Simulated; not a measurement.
# Phonons of Cu with PBE+D3(BJ), PBEsol and PBE

Copper (Cu, space group Fm3̄m, No. 225). Each set was computed at the lattice constants that its functional gives at zero pressure. All runs share their settings: phonons from force constants that density-functional perturbation theory gave on 4 × 4 × 4 wavevectors.

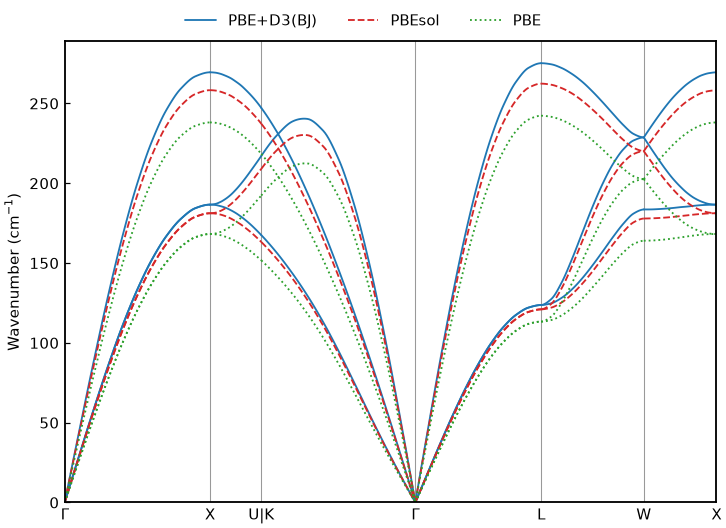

| functional | lattice constants | highest frequency on the path |
| --- | --- | --- |
| PBE+D3(BJ) | a = 3.564 Å | 275 cm⁻¹ |
| PBEsol | a = 3.564 Å | 262 cm⁻¹ |
| PBE | a = 3.630 Å | 242 cm⁻¹ |

The highest frequency is 275 cm⁻¹ with PBE+D3(BJ) and 242 cm⁻¹ with PBE, 13.6 % apart. At X the lowest branch lies at 187 cm⁻¹ (PBE+D3(BJ)), 181 cm⁻¹ (PBEsol) and 168 cm⁻¹ (PBE).

Measured cost of the runs behind these results (DFPT phonons, Cu, 1 atom, k-mesh 24×24×24, cutoff 420 eV, q-mesh 4×4×4), on shared hosts:

| level | hardware | wall time |
| --- | --- | --- |
| PBE+D3(BJ) | 4 threads of Arm Neoverse V2 | 4.9 min |
| PBEsol | 4 threads of Arm Neoverse V1 | 5.7 min |
| PBE | 4 threads of Arm Neoverse V2 | 4.5 min |
